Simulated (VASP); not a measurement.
# Run report: GaP, single-point calculation (part 1 of 2)

GaP (F-43m, 54 atoms in the cell), computed with Kohn-Sham DFT of a periodic cell, LDA, VASP PAW LDA potentials, recommended, no spin polarisation (VASP 6.6.1).

The structure derives from an entry of the Crystallography Open Database. It belongs to a series of runs on one base structure; here: grid = ENCUT=400 dk=0.9 cell=3x3x3 ISMEAR=0 SIGMA=0.05 LREAL=Auto EDIFF=1e-06.

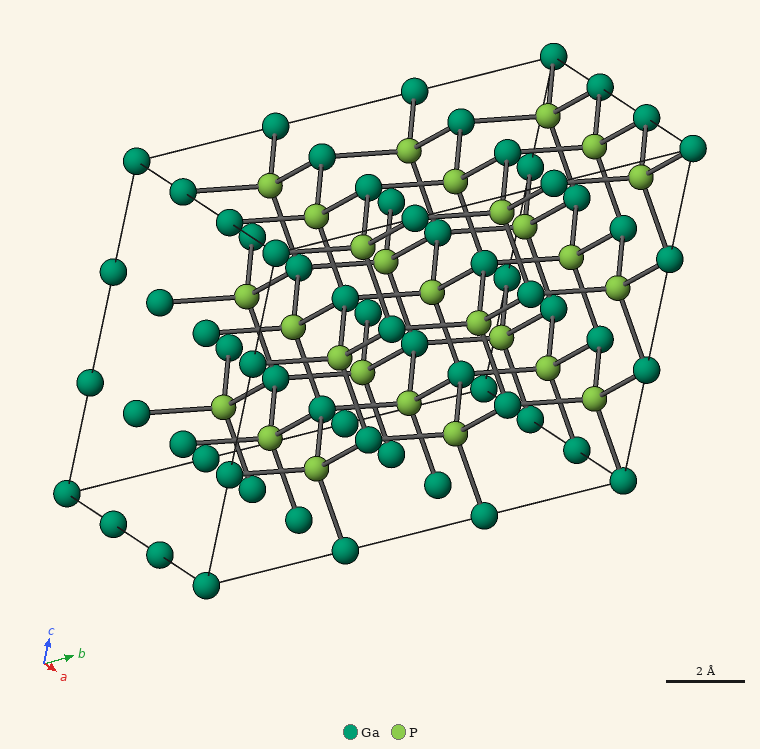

The structure (ball-and-stick view of the cell of the calculation, seen slightly off an axis). Near neighbours in the crystal (not all of them lie inside the picture): Ga has 4 P at 2.36 Å; P has 4 Ga at 2.36 Å.

INCAR:
```
SYSTEM = GaP
  PREC = Accurate
  ENCUT = 400
  EDIFF = 1E-6
  ISMEAR = 0
  SIGMA = 0.05
  LREAL = Auto
  LASPH = .True.
  NELM = 120
  ALGO = Fast
  ISIF = 2
  LWAVE = .False.
  LCHARG = .False.
  NBANDS = 261
  NCORE = 2
  KPAR = 1
```

KPOINTS:
```
Automatic mesh
0
Gamma
  1 1 1
  0 0 0
```

POSCAR:
```
GaP
1.0
    0.0000000000      8.1757500000      8.1757500000
    8.1757500000      0.0000000000      8.1757500000
    8.1757500000      8.1757500000      0.0000000000
Ga P
27 27
Direct
    0.0000000000      0.0000000000      0.0000000000
    0.0000000000      0.0000000000      0.3333333333
    0.0000000000      0.0000000000      0.6666666667
    0.0000000000      0.3333333333      0.0000000000
    0.0000000000      0.3333333333      0.3333333333
    0.0000000000      0.3333333333      0.6666666667
    0.0000000000      0.6666666667      0.0000000000
    0.0000000000      0.6666666667      0.3333333333
    0.0000000000      0.6666666667      0.6666666667
    0.3333333333      0.0000000000      0.0000000000
    0.3333333333      0.0000000000      0.3333333333
    0.3333333333      0.0000000000      0.6666666667
    0.3333333333      0.3333333333      0.0000000000
    0.3333333333      0.3333333333      0.3333333333
    0.3333333333      0.3333333333      0.6666666667
    0.3333333333      0.6666666667      0.0000000000
    0.3333333333      0.6666666667      0.3333333333
    0.3333333333      0.6666666667      0.6666666667
    0.6666666667      0.0000000000      0.0000000000
    0.6666666667      0.0000000000      0.3333333333
    0.6666666667      0.0000000000      0.6666666667
    0.6666666667      0.3333333333      0.0000000000
    0.6666666667      0.3333333333      0.3333333333
    0.6666666667      0.3333333333      0.6666666667
    0.6666666667      0.6666666667      0.0000000000
    0.6666666667      0.6666666667      0.3333333333
    0.6666666667      0.6666666667      0.6666666667
    0.2500000000      0.2500000000      0.2500000000
    0.2500000000      0.2500000000      0.5833333333
    0.2500000000      0.2500000000      0.9166666667
    0.2500000000      0.5833333333      0.2500000000
    0.2500000000      0.5833333333      0.5833333333
    0.2500000000      0.5833333333      0.9166666667
    0.2500000000      0.9166666667      0.2500000000
    0.2500000000      0.9166666667      0.5833333333
    0.2500000000      0.9166666667      0.9166666667
    0.5833333333      0.2500000000      0.2500000000
    0.5833333333      0.2500000000      0.5833333333
    0.5833333333      0.2500000000      0.9166666667
    0.5833333333      0.5833333333      0.2500000000
    0.5833333333      0.5833333333      0.5833333333
    0.5833333333      0.5833333333      0.9166666667
    0.5833333333      0.9166666667      0.2500000000
    0.5833333333      0.9166666667      0.5833333333
    0.5833333333      0.9166666667      0.9166666667
    0.9166666667      0.2500000000      0.2500000000
    0.9166666667      0.2500000000      0.5833333333
    0.9166666667      0.2500000000      0.9166666667
    0.9166666667      0.5833333333      0.2500000000
    0.9166666667      0.5833333333      0.5833333333
    0.9166666667      0.5833333333      0.9166666667
    0.9166666667      0.9166666667      0.2500000000
    0.9166666667      0.9166666667      0.5833333333
    0.9166666667      0.9166666667      0.9166666667
```

Hardware: 4 threads of Intel Xeon (Sapphire Rapids), 256 GiB of memory available, shared host.

Launch command:
```bash
cat potpaw_LDA.64/Ga_d/POTCAR potpaw_LDA.64/P/POTCAR > POTCAR
mpirun -np 4 vasp_std > vasp.out
```

OSZICAR:
```
N       E                     dE             d eps       ncg     rms          rms(c)
DAV:   1     0.637708031849E+04    0.63771E+04   -0.16755E+05   532   0.237E+03
DAV:   2     0.129848181960E+04   -0.50786E+04   -0.50107E+04   540   0.704E+02
DAV:   3    -0.767417766036E+02   -0.13752E+04   -0.13198E+04   608   0.239E+02
DAV:   4    -0.266018271099E+03   -0.18928E+03   -0.18577E+03   632   0.785E+01
DAV:   5    -0.277517460912E+03   -0.11499E+02   -0.11395E+02   736   0.211E+01    0.237E+01
RMM:   6    -0.268726892032E+03    0.87906E+01   -0.24650E+01   685   0.109E+01    0.138E+01
RMM:   7    -0.267622476121E+03    0.11044E+01   -0.23013E+01   653   0.550E+00    0.465E+00
RMM:   8    -0.267408681398E+03    0.21379E+00   -0.27190E+00   712   0.388E+00    0.233E+00
RMM:   9    -0.267463190608E+03   -0.54509E-01   -0.12154E+00   771   0.141E+00    0.570E-01
RMM:  10    -0.267495148422E+03   -0.31958E-01   -0.32860E-01   876   0.700E-01    0.476E-01
RMM:  11    -0.267519189905E+03   -0.24041E-01   -0.24511E-01   745   0.336E-01    0.266E-01
RMM:  12    -0.267527563571E+03   -0.83737E-02   -0.88806E-02   801   0.223E-01    0.219E-01
RMM:  13    -0.267535837084E+03   -0.82735E-02   -0.81737E-02   858   0.134E-01    0.306E-01
RMM:  14    -0.267538938763E+03   -0.31017E-02   -0.32620E-02   725   0.876E-02    0.859E-02
RMM:  15    -0.267542120140E+03   -0.31814E-02   -0.31925E-02   731   0.647E-02    0.667E-02
RMM:  16    -0.267543460948E+03   -0.13408E-02   -0.13640E-02   665   0.448E-02    0.210E-02
RMM:  17    -0.267544822252E+03   -0.13613E-02   -0.13658E-02   560   0.334E-02    0.348E-03
RMM:  18    -0.267545433242E+03   -0.61099E-03   -0.61194E-03   534   0.261E-02    0.177E-03
RMM:  19    -0.267546051122E+03   -0.61788E-03   -0.61888E-03   458   0.193E-02    0.949E-04
RMM:  20    -0.267546342194E+03   -0.29107E-03   -0.29164E-03   447   0.148E-02    0.159E-03
RMM:  21    -0.267546636446E+03   -0.29425E-03   -0.29479E-03   447   0.116E-02    0.180E-03
RMM:  22    -0.267546781990E+03   -0.14554E-03   -0.14590E-03   448   0.941E-03    0.736E-04
RMM:  23    -0.267546927823E+03   -0.14583E-03   -0.14610E-03   443   0.734E-03    0.436E-04
RMM:  24    -0.267547003606E+03   -0.75783E-04   -0.75948E-04   364   0.597E-03    0.336E-04
RMM:  25    -0.267547078262E+03   -0.74656E-04   -0.74825E-04   240   0.500E-03    0.153E-04
RMM:  26    -0.267547118999E+03   -0.40737E-04   -0.40834E-04   227   0.422E-03    0.148E-04
RMM:  27    -0.267547158376E+03   -0.39376E-04   -0.39471E-04   241   0.366E-03    0.538E-05
RMM:  28    -0.267547180882E+03   -0.22506E-04   -0.22555E-04   212   0.318E-03    0.427E-05
RMM:  29    -0.267547202209E+03   -0.21328E-04   -0.21368E-04   178   0.264E-03    0.331E-05
RMM:  30    -0.267547214946E+03   -0.12737E-04   -0.12760E-04   175   0.233E-03    0.357E-05
RMM:  31    -0.267547226743E+03   -0.11797E-04   -0.11817E-04   173   0.197E-03    0.121E-05
RMM:  32    -0.267547234086E+03   -0.73422E-05   -0.73520E-05   171   0.178E-03    0.189E-05
RMM:  33    -0.267547240731E+03   -0.66453E-05   -0.66553E-05   166   0.153E-03    0.581E-06
RMM:  34    -0.267547245023E+03   -0.42916E-05   -0.42955E-05   159   0.143E-03    0.685E-06
RMM:  35    -0.267547248818E+03   -0.37952E-05   -0.38024E-05   152   0.124E-03    0.454E-06
RMM:  36    -0.267547251345E+03   -0.25271E-05   -0.25309E-05   143   0.122E-03    0.488E-06
RMM:  37    -0.267547253537E+03   -0.21925E-05   -0.21983E-05   134   0.105E-03    0.247E-06
RMM:  38    -0.267547255043E+03   -0.15054E-05   -0.15081E-05   128   0.104E-03    0.523E-06
RMM:  39    -0.267547256319E+03   -0.12763E-05   -0.12802E-05   116   0.924E-04    0.336E-06
RMM:  40    -0.267547257222E+03   -0.90289E-06   -0.90428E-06   114   0.933E-04
   1 F= -.26754726E+03 E0= -.26754726E+03  d E =-.330275E-13
```

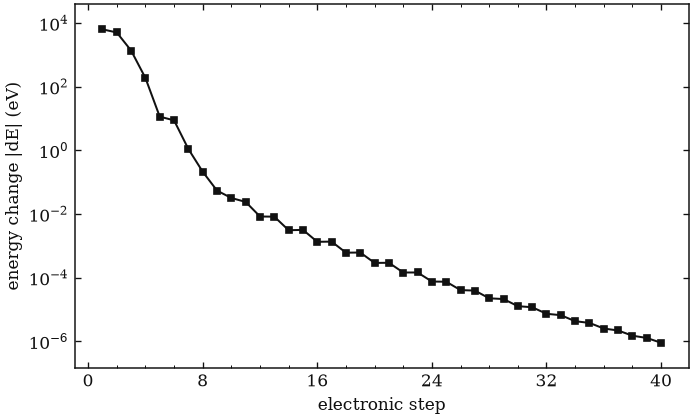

Convergence of the self-consistent field: energy change |dE| against the electronic step. It takes 40 electronic steps.

Parts of OUTCAR:
```
SYSTEM = GaP
   PREC = Accurate
   ENCUT = 400
   EDIFF = 1E-6
   ISMEAR = 0
   LREAL = Auto
   LASPH = .True.
   NELM = 120
   ISIF = 2

 Found      1 irreducible k-points:

 Following reciprocal coordinates:
            Coordinates               Weight
  0.000000  0.000000  0.000000      1.000000
   k-points           NKPTS =      1   k-points in BZ     NKDIM =      1   number of bands    NBANDS=    262
   number of dos      NEDOS =    301   number of ions     NIONS =     54
   total plane-waves  NPLWV = 512000
   dimension x,y,z NGX =    80 NGY =   80 NGZ =   80
   dimension x,y,z NGXF=   160 NGYF=  160 NGZF=  160
   ions per type =              27  27
   NGX,Y,Z   is equivalent  to a cutoff of  11.50, 11.50, 11.50 a.u.
   NGXF,Y,Z  is equivalent  to a cutoff of  23.01, 23.01, 23.01 a.u.
 SYSTEM =  GaP
   PREC   = accura    normal or accurate (medium, high low for compatibility)
   ISTART =      0    job   : 0-new  1-cont  2-samecut
   ICHARG =      2    charge: 1-file 2-atom 10-const
   ISPIN  =      1    spin polarized calculation?
   LNONCOLLINEAR =      F non collinear calculations
   LSORBIT =      F    spin-orbit coupling
   LASPH  =      T    aspherical Exc in radial PAW
   ENCUT  =  400.0 eV  29.40 Ry    5.42 a.u.  18.86 18.86 18.86*2*pi/ulx,y,z
   NELM   =    120;   NELMIN=  2; NELMDL= -5     # of ELM steps
   EDIFF  = 0.1E-05   stopping-criterion for ELM
   LREAL  =      T    real-space projection
   EDIFFG = 0.1E-04   stopping-criterion for IOM
   NSW    =      0    number of steps for IOM
   IBRION =     -1    ionic relax: 0-MD 1-quasi-New 2-CG
   NFREE  =      0    steps in history (QN), initial steepest desc. (CG)
   ISIF   =      2    stress and relaxation
   ISYM   =      2    0-nonsym 1-usesym 2-fastsym
   POTIM  = 0.5000    time-step for ionic-motion
   TEBEG  =    0.0;   TEEND  =   0.0 temperature during run
   PSTRESS=    0.0 pullay stress
   NELECT =     486.0000    total number of electrons
   NUPDOWN=      -1.0000    fix difference up-down
   EMIN   =  10.00;   EMAX   =-10.00  energy-range for DOS
   EFERMI =   0.00;   METHOD = LEGACY
   ISMEAR =     0;   SIGMA  =   0.05  broadening in eV -4-tet -1-fermi 0-gaus
   EFERMI_NEDOS =   21; number of points for ismear=-14 and -15
   IALGO  =     68    algorithm
   IMIX   =      4    mixing-type and parameters
     AMIX     =   0.40;   BMIX     =  1.00
     AMIX_MAG =   1.60;   BMIX_MAG =  1.00
  volume/ion in A,a.u.               =      20.24       136.59
  Fermi-wavevector in a.u.,A,eV,Ry     =   1.249538  2.361284 21.243377  1.561344
  Thomas-Fermi vector in A             =   2.383574
   LORBIT       =      0    0 simple, 1 ext, 2 COOP (PROOUT), +10 PAW based schemes
   GGA     = CA    functional components
   LHFCALC =     F    Hartree Fock is set to
   AEXX    =    0.0000 exact exchange contribution
   IVDW    =     0    specifies the selected vdW correction
   LEPSILON=     F    determine dielectric tensor
   LRPA    =     F    only Hartree local field effects (RPA)
 non-spin polarized calculation
 RMM-DIIS sequential band-by-band and
 Gauss-broadening in eV      SIGMA  =   0.05
  energy-cutoff  :      400.00
  volume of cell :     1092.98
 maximum number of plane-waves:     19795
 NGX is ok and might be reduce to    80
   NGX = 37   NGY = 37   NGZ = 37

 number of electron     486.0000012 magnetization

 Free energy of the ion-electron system (eV)
  ---------------------------------------------------
  ext. energy  EPLUGINS =         0.00000000
  ---------------------------------------------------
  free energy    TOTEN  =      -267.54725722 eV

  energy without entropy =     -267.54725722  energy(sigma->0) =     -267.54725722

 E-fermi :   4.9018     XC(G=0): -10.1298     alpha+bet :-10.8569

 val. band max:        4.6345746426   @ k =   0.0000   0.0000   0.0000
 cond. band min:       6.1527342308   @ k =   0.0000   0.0000   0.0000
 fundamental gap:      1.5181595882
 Fermi energy:         4.9018374807

 k-point     1 :       0.0000    0.0000    0.0000
  band No.  band energies     occupation
      1     -10.2856      2.00000
      2     -10.2856      2.00000
      3     -10.2856      2.00000
      4     -10.2856      2.00000
      5     -10.2856      2.00000
      6     -10.2856      2.00000
      7     -10.2834      2.00000
      8     -10.2834      2.00000
      9     -10.2834      2.00000
     10     -10.2834      2.00000
     11     -10.2834      2.00000
     12     -10.2834      2.00000
     13     -10.2834      2.00000
     14     -10.2834      2.00000
     15     -10.2834      2.00000
     16     -10.2834      2.00000
     17     -10.2834      2.00000
     18     -10.2834      2.00000
     19     -10.2565      2.00000
     20     -10.2565      2.00000
     21     -10.2565      2.00000
     22     -10.2565      2.00000
     23     -10.2565      2.00000
     24     -10.2565      2.00000
     25     -10.2565      2.00000
     26     -10.2565      2.00000
     27     -10.2020      2.00000
     28     -10.2020      2.00000
     29     -10.2020      2.00000
     30     -10.1825      2.00000
     31     -10.1825      2.00000
     32     -10.1825      2.00000
     33     -10.1825      2.00000
     34     -10.1825      2.00000
     35     -10.1825      2.00000
     36     -10.1825      2.00000
     37     -10.1825      2.00000
     38     -10.1825      2.00000
     39     -10.1825      2.00000
     40     -10.1825      2.00000
     41     -10.1825      2.00000
     42     -10.1825      2.00000
     43     -10.1825      2.00000
     44     -10.1825      2.00000
     45     -10.1825      2.00000
     46     -10.1655      2.00000
     47     -10.1655      2.00000
     48     -10.1655      2.00000
     49     -10.1655      2.00000
     50     -10.1655      2.00000
     51     -10.1655      2.00000
     52     -10.1655      2.00000
     53     -10.1655      2.00000
     54     -10.1655      2.00000
     55     -10.1655      2.00000
     56     -10.1655      2.00000
     57     -10.1655      2.00000
     58     -10.1550      2.00000
     59     -10.1550      2.00000
     60     -10.1550      2.00000
     61     -10.1550      2.00000
     62     -10.1550      2.00000
     63     -10.1550      2.00000
     64     -10.1550      2.00000
     65     -10.1550      2.00000
     66     -10.1550      2.00000
     67     -10.1550      2.00000
     68     -10.1550      2.00000
     69     -10.1550      2.00000
     70     -10.1537      2.00000
     71     -10.1537      2.00000
     72     -10.1537      2.00000
     73     -10.1537      2.00000
     74     -10.1537      2.00000
     75     -10.1537      2.00000
     76     -10.1537      2.00000
     77     -10.1537      2.00000
     78     -10.1537      2.00000
     79     -10.1537      2.00000
     80     -10.1537      2.00000
     81     -10.1537      2.00000
     82     -10.1331      2.00000
     83     -10.1331      2.00000
     84     -10.1331      2.00000
     85     -10.1331      2.00000
     86     -10.1331      2.00000
     87     -10.1331      2.00000
     88     -10.1188      2.00000
     89     -10.1188      2.00000
     90     -10.1188      2.00000
     91     -10.1188      2.00000
     92     -10.1188      2.00000
     93     -10.1188      2.00000
     94     -10.1188      2.00000
     95     -10.1188      2.00000
     96     -10.1188      2.00000
     97     -10.1188      2.00000
     98     -10.1188      2.00000
     99     -10.1188      2.00000
    100     -10.1080      2.00000
    101     -10.1080      2.00000
    102     -10.1046      2.00000
    103     -10.1046      2.00000
    104     -10.1046      2.00000
    105     -10.1046      2.00000
    106     -10.1046      2.00000
    107     -10.1046      2.00000
    108     -10.1046      2.00000
    109     -10.1046      2.00000
    110     -10.1046      2.00000
    111     -10.1046      2.00000
    112     -10.1046      2.00000
    113     -10.1046      2.00000
    114     -10.1046      2.00000
    115     -10.1046      2.00000
    116     -10.1046      2.00000
    117     -10.1046      2.00000
    118     -10.1013      2.00000
    119     -10.1013      2.00000
    120     -10.1013      2.00000
    121     -10.1013      2.00000
    122     -10.1013      2.00000
    123     -10.1013      2.00000
    124     -10.1013      2.00000
    125     -10.1013      2.00000
    126     -10.1013      2.00000
    127     -10.1013      2.00000
    128     -10.1013      2.00000
    129     -10.1013      2.00000
    130     -10.0920      2.00000
    131     -10.0920      2.00000
    132     -10.0920      2.00000
    133     -10.0920      2.00000
    134     -10.0920      2.00000
    135     -10.0920      2.00000
    136      -7.9065      2.00000
    137      -6.5910      2.00000
    138      -6.5910      2.00000
    139      -6.5910      2.00000
    140      -6.5910      2.00000
    141      -6.5910      2.00000
    142      -6.5910      2.00000
    143      -6.5910      2.00000
    144      -6.5910      2.00000
    145      -6.1209      2.00000
    146      -6.1209      2.00000
    147      -6.1209      2.00000
    148      -6.1209      2.00000
    149      -6.1209      2.00000
    150      -6.1209      2.00000
    151      -5.1179      2.00000
    152      -5.1179      2.00000
    153      -5.1179      2.00000
    154      -5.1179      2.00000
    155      -5.1179      2.00000
    156      -5.1179      2.00000
    157      -5.1179      2.00000
    158      -5.1179      2.00000
```
